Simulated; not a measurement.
# Energies of collinear orders in Y₂Mn₂O₇

Y₂Mn₂O₇ in the cubic space group Fd3̄m, a = 9.910 Å. Several collinear patterns were run to self-consistency, and a Heisenberg model was made from the exchange couplings of one of them. Level: PBEsol+U, with U = 4 eV on Mn d.

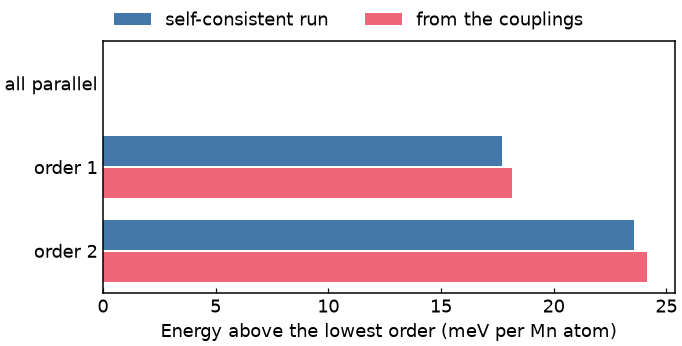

The table tells how many Mn neighbours at a given distance are antiparallel, on average over the atoms, for the strongest couplings that tell these orders apart (J in meV). Turning one neighbour from parallel to antiparallel adds 2J to the energy per atom.

| order | of 6 at 3.50 Å (J = 3.12) | of 12 at 6.07 Å (J = −0.02) | self-consistent (meV) | from couplings (meV) |
| --- | --- | --- | --- | --- |
| all parallel | 0 | 0 | 0.00 | 0.00 |
| order 1 | 3 | 6 | 17.7 | 18.2 |
| order 2 | 4 | 8 | 23.5 | 24.2 |

Of the three collinear orders, the one with all moments parallel is lowest. Order 2 costs the most, 23.5 meV. Other patterns weren't tried. The couplings were taken from small rotations of the moments in the lowest state alone, yet they place the other orders to within 0.61 meV. This is the order of the calculation; it isn't set against experiment here.

Wall times of the underlying runs (PBEsol+U, spin-polarised, Y2Mn2O7, 22 atoms, k-mesh 4×4×4, cutoff 420 eV), all on 1 × NVIDIA GB200 with 32 threads of Arm Neoverse V2, shared host:

| run | runs | wall time |
| --- | --- | --- |
| SCF | 3 | 2.3 s each |
| SCF, exchange couplings and bands, from a saved state | 1 | 18 s |

Each time is that of one step. Some steps read the files of earlier runs, which need not all be listed here.
